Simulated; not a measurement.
# CaCu₅ seen along its three axes

CaCu₅ in the hexagonal space group P6/mmm, with a = 5.020 Å and c = 3.982 Å. The picture shows the structure after relaxing cell and atoms with PBEsol.

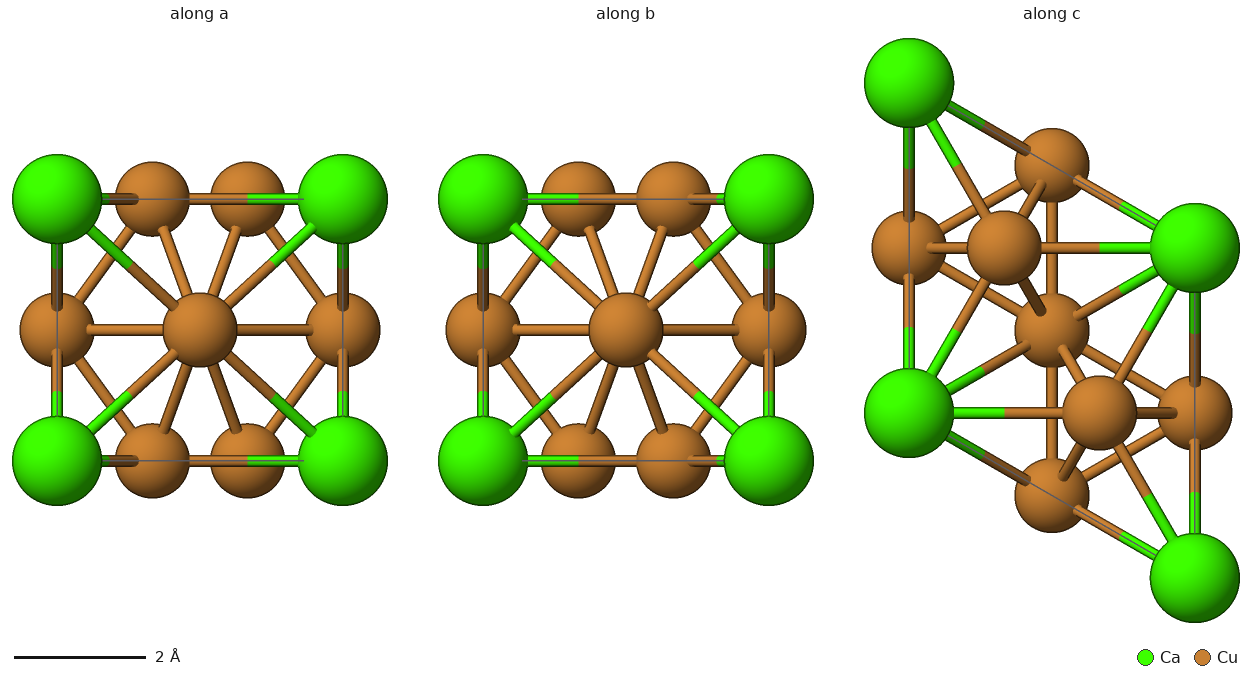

Down c the outline of the cell is a rhombus with angles of 60° and 120°, 5.02 Å on a side. The other two views show the cell's height c = 3.98 Å.

Atoms that lie behind one another merge in such a view: the 17 balls drawn show at 11 places down a, 11 places down b and 11 places down c.

Whether CaCu₅ takes this structure at room conditions isn't tested here.

Cost of the run (cell relaxation, PBEsol, CaCu5, 6 atoms, k-mesh 9×9×10, cutoff 420 eV): 2.8 min of wall time on 1 thread of Arm Neoverse N1, shared host.
